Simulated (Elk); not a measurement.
**EuZn2As2: spin-resolved bands and density of states**

Wanted: the exchange-split electronic structure of EuZn2As2.

Method: PBE with U = 6.00 eV on Eu f; all-electron APW+lo, Dirac cores, scalar-relativistic bands, in Elk 11.2.3 (patched build).

### 1. The starting structure

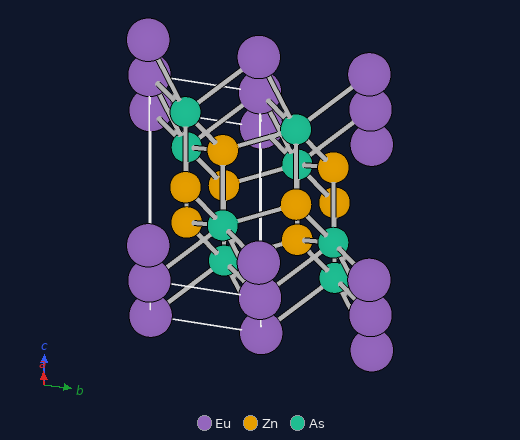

The starting structure, seen from a free direction (europium purple, zinc orange, arsenic teal). 2×2×1 cells are drawn. Bonds to atoms that aren't drawn are left out. Some periodic images of atoms are drawn too.

The cell comes from a database of computed structures and need not be the stable phase.

### 2. The magnetic state

Bands and densities of states are read from a converged potential, so the magnetic state comes first.

This is the lowest of the starts that converged (ferro +).

The last three numbers of an atom's line are a seed field in its sphere. It points against the wanted moment and shrinks by the factor reducebf each loop.

elk.in reads:

```
tasks
  0

xctype
  20

rgkmax
  7.0

nempty
  8

swidth
  0.005512

reducebf
  0.6

epsengy
  1e-05

maxscl
  100

lmaxi
  3

spinpol
  .true.

sppath
  './'

avec
  7.95009116874 0.00000000000 0.00000000000
  -3.97504558428 6.88498091440 0.00000000000
  0.00000000000 0.00000000000 13.39361806701

atoms
  3
  'Eu.in'
  1
  0.0000000000 0.0000000000 0.0000000000   0.000000 0.000000 -0.500000
  'Zn.in'
  2
  0.6666666700 0.3333333300 0.3675067300   0.000000 0.000000 0.000000
  0.3333333300 0.6666666700 0.6324932700   0.000000 0.000000 0.000000
  'As.in'
  2
  0.6666666700 0.3333333300 0.7330531300   0.000000 0.000000 0.000000
  0.3333333300 0.6666666700 0.2669468700   0.000000 0.000000 0.000000

ngridk
  10 10 6

dft+u
  1 1
  1 3 0.220496 0.000000
```

On the command line:

```bash
$ OMP_NUM_THREADS=4 elk
```

Numbers of over 12 decimals in the logs are rounded to 6 here.

Output:

```text
Warning(init1): few empty states an atom for a second variation :    8.000000000
 they are its basis, with spin, DFT+U, afieldc (12 by default), in Hartree-Fock and RDMFT; 30 and more for pressures
Warning(linengy): could not find 3 linearisation energies in s.c. loop 7
Warning(rhonorm): total charge density incorrect for s.c. loop 7
 Calculated :    188.7407464
 Required   :    189.0000000
Warning(linengy): could not find 2 linearisation energies in s.c. loop 8
Warning(rhonorm): total charge density incorrect for s.c. loop 8
 Calculated :    179.0609106
 Required   :    189.0000000
Warning(linengy): could not find 3 linearisation energies in s.c. loop 9
Warning(rhonorm): total charge density incorrect for s.c. loop 9
 Calculated :    185.0797798
 Required   :    189.0000000
Warning(linengy): could not find 3 linearisation energies in s.c. loop 10
Warning(rhonorm): total charge density incorrect for s.c. loop 10
 Calculated :    183.8496008
 Required   :    189.0000000
Warning(linengy): could not find 3 linearisation energies in s.c. loop 11
Warning(linengy): could not find 2 linearisation energies in s.c. loop 12
Warning(linengy): could not find 1 linearisation energies in s.c. loop 13
Warning(linengy): could not find 3 linearisation energies in s.c. loop 16
Warning(linengy): could not find 1 linearisation energies in s.c. loop 18
Warning(gndstate): core states of species 3 leak from the muffin-tin :   0.1758856649E-03
Warning(gndstate): forces or DFT+U at lmaxo under 8 : 6
  [figures from our tests cut]: type lmaxo 8 and lmaxapw 10

--- INFO.OUT ---
┌─────────────────────────┐
│ Elk code version 11.2.3 │
└─────────────────────────┘

All units are atomic (Hartree, Bohr, etc.)

┌─────────────────────────────────────────────────┐
│ Ground-state run starting from atomic densities │
└─────────────────────────────────────────────────┘

Lattice vectors :
   7.950091169       0.000000000       0.000000000
  -3.975045584       6.884980914       0.000000000
   0.000000000       0.000000000       13.39361807

Species : 1 (Eu)
 parameters loaded from : Eu.in
 name : europium
 nuclear charge    :   -63.00000000
 electronic charge :    63.00000000
 atomic mass :    277013.4259
 muffin-tin radius :    2.800000000
 number of radial points in muffin-tin :   1393
 inner part over the whole radius :   0.9899008687E-02
 number on inner part of muffin-tin    :    997
 approximate nuclear radius :   0.9548609764E-04
 number of mesh points to nuclear radius :    510
 atomic positions (lattice), magnetic fields (Cartesian) :
  1 :   0.00000000  0.00000000  0.00000000    0.00000000  0.00000000 -0.50000000

Species : 2 (Zn)
 parameters loaded from : Zn.in
 name : zinc
 nuclear charge    :   -30.00000000
 electronic charge :    30.00000000
 atomic mass :    119233.3130
 muffin-tin radius :    2.366757492
 number of radial points in muffin-tin :    993
 inner part over the whole radius :   0.9884338486E-02
 number on inner part of muffin-tin    :    701
 approximate nuclear radius :   0.7484757725E-04
 number of mesh points to nuclear radius :    338
 atomic positions (lattice), magnetic fields (Cartesian) :
  1 :  -0.33333333  0.33333333  0.36750673    0.00000000  0.00000000  0.00000000
  2 :   0.33333333 -0.33333333 -0.36750673    0.00000000  0.00000000  0.00000000

Species : 3 (As)
 parameters loaded from : As.in
 name : arsenic
 nuclear charge    :   -33.00000000
 electronic charge :    33.00000000
 atomic mass :    136573.7220
 muffin-tin radius :    2.366757492
 number of radial points in muffin-tin :    993
 inner part over the whole radius :   0.9902458642E-02
 number on inner part of muffin-tin    :    702
 approximate nuclear radius :   0.7712558785E-04
 number of mesh points to nuclear radius :    342
 atomic positions (lattice), magnetic fields (Cartesian) :
  1 :  -0.33333333  0.33333333 -0.26694687    0.00000000  0.00000000  0.00000000
  2 :   0.33333333 -0.33333333  0.26694687    0.00000000  0.00000000  0.00000000

Total number of atoms per unit cell :    5
Total muffin-tin volume :    314.0836860
 ratio of muffin-tin to unit cell volume :   0.4284228430

Spin treatment :
 spin-polarised
 global magnetic field (Cartesian) :    0.000000000       0.000000000       0.000000000
 collinear magnetisation in z-direction

Number of Bravais lattice symmetries :   24
Number of crystal symmetries         :   12
Crystal has inversion symmetry
Real symmetric eigensolver will be used

k-point grid :     10    10     6
k-point offset :    0.000000000       0.000000000       0.000000000
k-point set is reduced with full crystal symmetry group
Total number of k-points :       72

Muffin-tin radius times maximum |G+k| :    7.000000000
 using average radius
Maximum |G+k| for APW functions       :    2.853176367
Maximum (1/2)|G+k|²                   :    4.070307692
Maximum |G| for potential and density :    12.00000000
Constant for pseudocharge density :    8
 order of it for each species :   15  15  15
 order of it for pair densities of each species (exact exchange by exxq0 0: 15) :   13   9   9
Radial integration step length :    1

G-vector grid sizes :     32    32    54
Number of G-vectors :    21387

Maximum angular momentum used for
 APW functions            :    8
 outer part of muffin-tin :    6
 inner part of muffin-tin :    3

Number of empty states         :     40
Total number of valence states :    164
Total number of core states    :    106

Third-order local-orbitals added for an l without core states : T
Total number of local-orbitals :    118

Exchange-correlation functional :     20     0     0
 Perdew-Burke-Ernzerhof, Phys. Rev. Lett. 77, 3865 (1996)
 gradient requirement :    1
 generalised gradient approximation (GGA)

DFT+U calculation
 fully localised limit (FLL)
 see Phys. Rev. B 52, R5467 (1995)
 species : 1 (Eu), l = 3, U =   0.22049600, J =   0.00000000

Smearing type :    3
 Fermi-Dirac
Smearing width :   0.5512000000E-02
Effective electronic temperature (K) :    1740.551937

Mixing type :    3
 Broyden mixing, J. Phys. A: Math. Gen. 17, L317 (1984)

Kohn-Sham potential initialised from atomic data

┌──────────────────────────────┐
│ Self-consistent loop started │
└──────────────────────────────┘

┌─────────────────┐
│ Loop number : 1 │
└─────────────────┘

Energies :
 Fermi                       :     0.163055
 sum of occupied eigenvalues :     -11361.900982438
 electron kinetic            :      20057.873059261
 core electron kinetic       :      19107.846881305
 Coulomb                     :     -38472.163792119
 Coulomb potential           :     -30744.418651189
 nuclear-nuclear             :     -2022.8727140633
 electron-nuclear            :     -42197.712070386
 Hartree                     :      5748.4209923306
 Madelung                    :     -23099.954466525
 xc potential                :     -674.92079607602
 xc effective B-field        :    -0.420220
 external B-field            :      0.000000
 exchange                    :     -543.13074025885
 correlation                 :     -9.701933
 DFT+U                       :     0.501752
 electron entropic           :    -0.19064628962910E-01
 total energy                :     -18966.640718739
 (external B-field energy excluded from total)

Density of states at Fermi energy :    187.8303832
 (states/Hartree/unit cell)

Estimated indirect band gap :   0.2027100887E-03
 from k-point 30 to k-point 1
Estimated direct band gap   :   0.2028152859E-02
 at k-point 15

Charges :
 core                        :    106.0000000
 valence                     :    83.00000000
 interstitial                :    7.843461826
 muffin-tins (core leakage)
  species : 1 (Eu)
   atom 1                    :    60.26995062     (  0.1929778811E-04)
  species : 2 (Zn)
   atom 1                    :    28.69173218     (  0.1037250553E-03)
   atom 2                    :    28.69173218     (  0.1037250553E-03)
  species : 3 (As)
   atom 1                    :    31.75156159     (  0.1762960131E-03)
   atom 2                    :    31.75156159     (  0.1762960131E-03)
 total in muffin-tins        :    181.1565382
 total calculated charge     :    188.9987290
 total charge                :    189.0000000
 error                       :   0.1270982341E-02

Moments :
 interstitial                :   0.3027925142
 muffin-tins
  species : 1 (Eu)
   atom 1                    :    5.779875489
  species : 2 (Zn)
   atom 1                    :   0.1213662094E-01
   atom 2                    :   0.1213662094E-01
  species : 3 (As)
   atom 1                    :  -0.1377795268E-02
   atom 2                    :  -0.1377795268E-02
 total in muffin-tins        :    5.801393141
 total moment                :    6.104185655

[... earlier loops left out ...]

┌──────────────────┐
│ Loop number : 53 │
└──────────────────┘

Energies :
 Fermi                       :     0.224421
 sum of occupied eigenvalues :     -11344.398050641
 electron kinetic            :      20081.903361292
 core electron kinetic       :      19107.070664126
 Coulomb                     :     -38494.748357117
 Coulomb potential           :     -30703.048058650
 nuclear-nuclear             :     -2022.8727140633
 electron-nuclear            :     -42284.098848066
 Hartree                     :      5812.2232050119
 Madelung                    :     -23143.224327792
 xc potential                :     -722.64011263445
 xc effective B-field        :    -0.613240
 external B-field            :      0.000000
 exchange                    :     -545.17333393220
 correlation                 :     -9.713700
 DFT+U                       :     0.744696
 electron entropic           :    -0.60799772721896E-03
 total energy                :     -18966.987941654
 (external B-field energy excluded from total)

Density of states at Fermi energy :    4.831227177
 (states/Hartree/unit cell)

Estimated indirect band gap :   0.2536402689E-02
 from k-point 1 to k-point 59
Estimated direct band gap   :   0.3737629256E-02
 at k-point 1

Charges :
 core                        :    106.0000000
 valence                     :    83.00000000
 interstitial                :    7.098213480
 muffin-tins (core leakage)
  species : 1 (Eu)
   atom 1                    :    61.20187900     (  0.1906556841E-04)
  species : 2 (Zn)
   atom 1                    :    28.84411503     (  0.9866326706E-04)
   atom 2                    :    28.84411503     (  0.9866326706E-04)
  species : 3 (As)
   atom 1                    :    31.50583873     (  0.1758856649E-03)
   atom 2                    :    31.50583873     (  0.1758856649E-03)
 total in muffin-tins        :    181.9017865
 total calculated charge     :    188.9989303
 total charge                :    189.0000000
 error                       :   0.1069742778E-02

Moments :
 interstitial                :  -0.1328736136
 muffin-tins
  species : 1 (Eu)
   atom 1                    :   -6.953738568
  species : 2 (Zn)
   atom 1                    :   0.1024537788E-01
   atom 2                    :   0.1024537788E-01
  species : 3 (As)
   atom 1                    :   0.3342814483E-01
   atom 2                    :   0.3342814483E-01
 total in muffin-tins        :   -6.866391522
 total moment                :   -6.999265136

┌──────────────────────────────┐
│ Self-consistent loop stopped │
└──────────────────────────────┘

Warning : core states of species 3 leak from the muffin-tin :   0.1758856649E-03

Warning : forces or DFT+U at lmaxo under 8 : 6

Wrote STATE.OUT
```

The job ended after 38 min (4 threads of Arm Neoverse V1, shared host; peak memory 0.77 GiB).

Spin moment in the muffin-tin sphere by atom:

| atom | spin moment in the muffin-tin sphere (μB) |
| --- | --- |
| Eu1 | -6.95 |
| Zn2 | 0.01 |
| Zn3 | 0.01 |
| As4 | 0.03 |
| As5 | 0.03 |

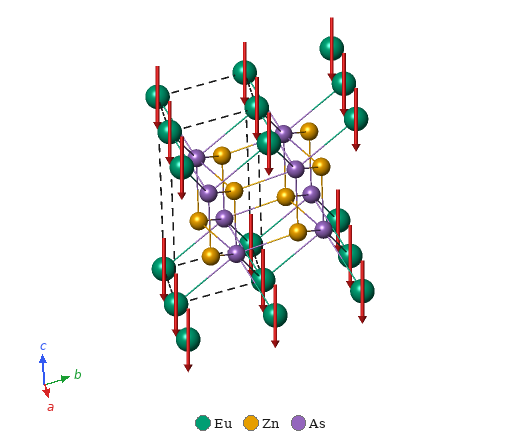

Spin moment in the muffin-tin sphere as arrows, the longest 6.95 μB. Up and down stand for the sign. Arrows give size and sign along the axis of quantisation, drawn up and down the page. Bonds to atoms that aren't drawn are left out. 2×2×1 cells are drawn. Some periodic images of atoms are drawn too.

This step gave:

```
density of states at the Fermi level : 0.1775 states/eV/cell
moment between the spheres           : -0.1329 μB
magnetization                        : -6.999 μB
final state                          : ferromagnetic
```

The seeded moments ended reversed as a whole, which leaves the pattern as it was.

### 3. Levels along a path and on the mesh

The potential is kept. Point names follow a standard table for this cell's lattice and can differ from other conventions. The density of states is interpolated from the levels on the mesh (so its value at the Fermi level can differ from the smeared one of the ground-state run), and the bands are solved anew along a path of special points.

elk.in: that of step 2 with these lines changed.

```diff
@@ -1,3 +1,7 @@
 tasks
-  0
+  10
+  20
+  15
+  33
+  73
 
@@ -42,3 +46,3 @@
   1
-  0.0000000000 0.0000000000 0.0000000000   0.000000 0.000000 -0.500000
+  0.0000000000 0.0000000000 0.0000000000   0.000000 0.000000 -0.000500
   'Zn.in'
@@ -58 +62,22 @@
   1 3 0.220496 0.000000
+
+wplot
+  300 60 1
+  -0.35000 0.25000
+
+plot1d
+  7 84
+  0.00000000 0.00000000 0.00000000
+  0.50000000 0.00000000 0.00000000
+  0.33333333 0.33333333 0.00000000
+  0.00000000 0.00000000 0.00000000
+  0.00000000 0.00000000 0.50000000
+  0.50000000 0.00000000 0.50000000
+  0.33333333 0.33333333 0.50000000
+
+plot3d
+  0 0 0
+  1 0 0
+  0 1 0
+  0 0 1
+  22 22 36
```

On the command line:

```bash
$ OMP_NUM_THREADS=4 elk
```

Output:

```text
┌─────────────────────────────────┐
│ Elk code version 11.2.3 started │
└─────────────────────────────────┘

Info(readinput): the functional depends on the density's gradient
 muffin-tin radial points multiplied by    2.00000
 (not where nrmtscf is given)

┌───────────────────┐
│ Current task : 10 │
└───────────────────┘
Info(checkmt): changed muffin-tin radius of species 2 (Zn) from   2.4000 to   2.3668
Info(checkmt): changed muffin-tin radius of species 3 (As) from   2.4000 to   2.3668

Info(writedos):
 Total density of states written to TDOS.OUT

 Partial density of states written to PDOS_Sss_Aaaaa.OUT
 for all species and atoms

 Spin-quantisation axis :    0.000000000       0.000000000       1.000000000

 Eigenvalues of a random matrix symmetrised with the site
 symmetries in the Yₗₘ basis written to ELMIREP.OUT for all
 species and atoms. Degenerate eigenvalues correspond to
 irreducible representations of each site symmetry group

 Interstitial density of states written to IDOS.OUT

 Fermi energy is at zero in plots

 DOS units are states/Hartree/unit cell

┌───────────────────┐
│ Current task : 20 │
└───────────────────┘

Info(bandstr):
 Band structure plot written to BAND.OUT

 Fermi energy is at zero in plot

 Vertex location lines written to BANDLINES.OUT

┌───────────────────┐
│ Current task : 15 │
└───────────────────┘

Warning(init1): few empty states an atom for a second variation :    8.000000000
 they are its basis, with spin, DFT+U, afieldc (12 by default), in Hartree-Fock and RDMFT; 30 and more for pressures

Info(writelsj):
 muffin-tin L, S and J expectation values written to LSJ.OUT

┌───────────────────┐
│ Current task : 33 │
└───────────────────┘

Info(rhoplot): 3D density plot written to RHO3D.OUT

┌───────────────────┐
│ Current task : 73 │
└───────────────────┘

Info(vecplot):
 3D magnetisation density written to MAG3D.OUT

┌──────────────────┐
│ Elk code stopped │
└──────────────────┘
```

Wall time 4.1 min (4 threads); peak memory 0.86 GiB.

Electronic bands along the path, in eV, zero at the Fermi level; # counts the bands kept:

| point | #14 | #15 | #16 | #17 | #48 | #49 | #50 | #51 |
| --- | --- | --- | --- | --- | --- | --- | --- | --- |
| Γ | -0.23 | -0.23 | -0.21 | 0.08 | -0.07 | -0.02 | -0.02 | 0.23 |
| M | -2.54 | -2.42 | -1.76 | 0.47 | -1.86 | -1.85 | -1.70 | 0.22 |
| K | -2.34 | -2.34 | -2.18 | 3.06 | -1.89 | -1.89 | -1.87 | 2.76 |
| Γ | -0.23 | -0.23 | -0.21 | 0.08 | -0.07 | -0.02 | -0.02 | 0.23 |
| A | -1.13 | -1.04 | -1.04 | 0.12 | -1.20 | -0.85 | -0.85 | 0.05 |
| L | -2.87 | -1.25 | -1.14 | 0.89 | -1.90 | -1.03 | -0.94 | 0.43 |
| H | -3.01 | -2.12 | -2.12 | 2.04 | -1.90 | -1.75 | -1.75 | 1.67 |

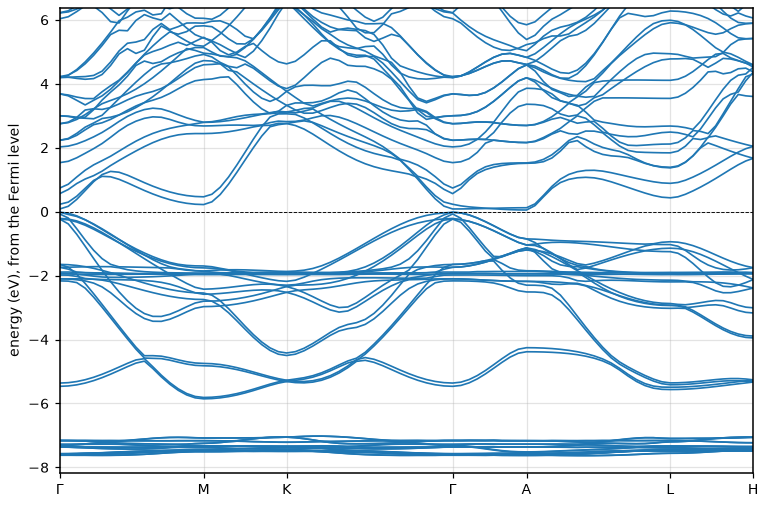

Electronic bands along the path.

The density of states has structure finer than the step of the table below, so its rows give means over 1 eV, whole bins alone (the curve runs from -9.52 to 6.75 eV). Peaks (eV: height): up -7.4: 23.5, -2.8: 2.86; down -7.4: 23.9, -1.9: 28.7; Eu1 f up 5.6: 0.0642; Eu1 f down -1.9: 27.4; Zn2 d up -7.4: 11.1.

Table of density of states by energy, zero at the Fermi level; means over each step; 7 of 8 lines; values in states/eV/cell:

| energy (eV) | up | down | Eu1 f up | Eu1 f down | Zn2 d up | Zn2 d down | As4 p up |
| --- | --- | --- | --- | --- | --- | --- | --- |
| -9 | 0 | 0 | 0 | 0 | 0 | 0 | 0 |
| -8 | 2.37 | 2.33 | 1.2e-4 | 2.8e-4 | 1.08 | 1.06 | 0.0223 |
| -7 | 7.63 | 7.67 | 4.0e-4 | 9.8e-4 | 3.59 | 3.61 | 0.0346 |
| -6 | 0.108 | 0.161 | 3.2e-5 | 2.3e-4 | 0.00325 | 0.00492 | 0.0119 |
| -5 | 1.48 | 1.48 | 0.00189 | 0.0107 | 0.0608 | 0.0621 | 0.162 |
| -4 | 0.438 | 0.443 | 8.1e-4 | 0.00784 | 0.0111 | 0.0105 | 0.0576 |
| -3 | 1.40 | 1.58 | 0.00191 | 0.109 | 0.0214 | 0.0240 | 0.234 |
| -2 | 1.66 | 8.12 | 0.00427 | 6.45 | 0.0418 | 0.0412 | 0.321 |
| -1 | 0.898 | 1.16 | 0.00511 | 0.288 | 0.0275 | 0.0254 | 0.199 |
| 0 | 0.0276 | 0.0786 | 2.6e-4 | 0.00563 | 7.8e-4 | 0.00209 | 0.00522 |
| 1 | 0.577 | 0.850 | 0.00198 | 0.00794 | 0.00985 | 0.0127 | 0.0248 |
| 2 | 1.42 | 1.58 | 0.00971 | 0.0169 | 0.0167 | 0.0167 | 0.0590 |
| 3 | 1.63 | 1.78 | 0.0130 | 0.0144 | 0.0183 | 0.0183 | 0.0827 |
| 4 | 1.74 | 1.83 | 0.0236 | 0.0134 | 0.0228 | 0.0202 | 0.0787 |
| 5 | 1.59 | 1.69 | 0.0350 | 0.00998 | 0.0188 | 0.0156 | 0.0733 |
| 6 | 1.89 | 1.59 | 0.0619 | 0.0134 | 0.0180 | 0.0175 | 0.0791 |

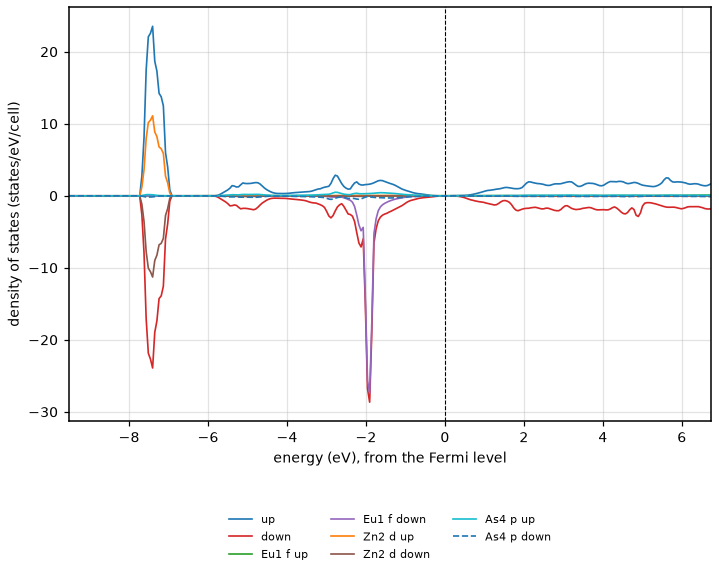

Density of states, plotted against energy. Down spins are drawn negative.

### 4. Results

- state: ferromagnetic
- largest moment: 6.95 μB

Right at the Fermi level (the table gives means over its steps) the density of states is 0 states/eV a cell for spin up and 0.0014 for spin down: a gap in both channels. The state is the lowest of the starts that converged; no opposed start was among them. These are Kohn–Sham levels without spin–orbit coupling. The f shell is half filled, so the spin-only picture is fair. A linearisation energy was not found in some loops, which can move the energies.

[Logs and program files are shortened in this print: banners, set-up blocks, solver, clock and traceback lines can be left out without a mark of their own.]

[Logs are printed without paths, hosts, clocks, repeated set-up lines and the standing remarks that a program may print on its own settings, such as how far it seeks lower states.]

[Hosts, paths, dates, database ids (printed as entryN), source tags and the programs' standing remarks are cut or masked in the printed files.]

[Where a cell is said to come from a database of computed structures, the database is the Materials Project.]
